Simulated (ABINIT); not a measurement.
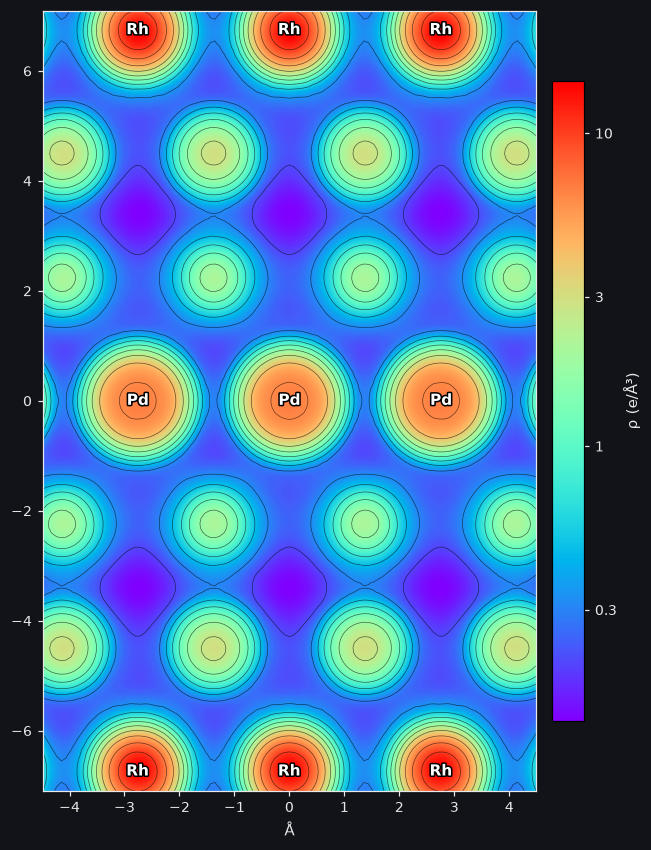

Figure. PdRh. Valence pseudo-density on the (010) plane of the conventional cell.

Space group R-3m; a structure from a database of computed crystals, not necessarily the ambient phase; computed pressure about −2 GPa in this cell.

All numbers below come from ABINIT 10.8.3, Kohn-Sham DFT of a periodic cell, PBE, JTH PAW PBE v2.0.

Q: Interpret the plot.

A:
- The plane passes through Pd and Rh nuclei.
- Atoms just off the plane (Pd, 0.8 Å away and Rh, 0.8 Å away) can leave unmarked features too.
- Pd–Pd (2.76 Å): ρ at the midpoint is about 0.3 e/Å³.
- Rh–Rh (2.76 Å): ρ at the midpoint is about 0.33 e/Å³.
- Between the atoms the lowest density in this plane is 0.13 e/Å³.

The PBE single point behind this (2 atoms in its input) needed 8.3 min on one thread of Arm Neoverse V1. Launch command: `abinit run.abi > log 2>&1`. The host was shared with other jobs, which can slow a run.
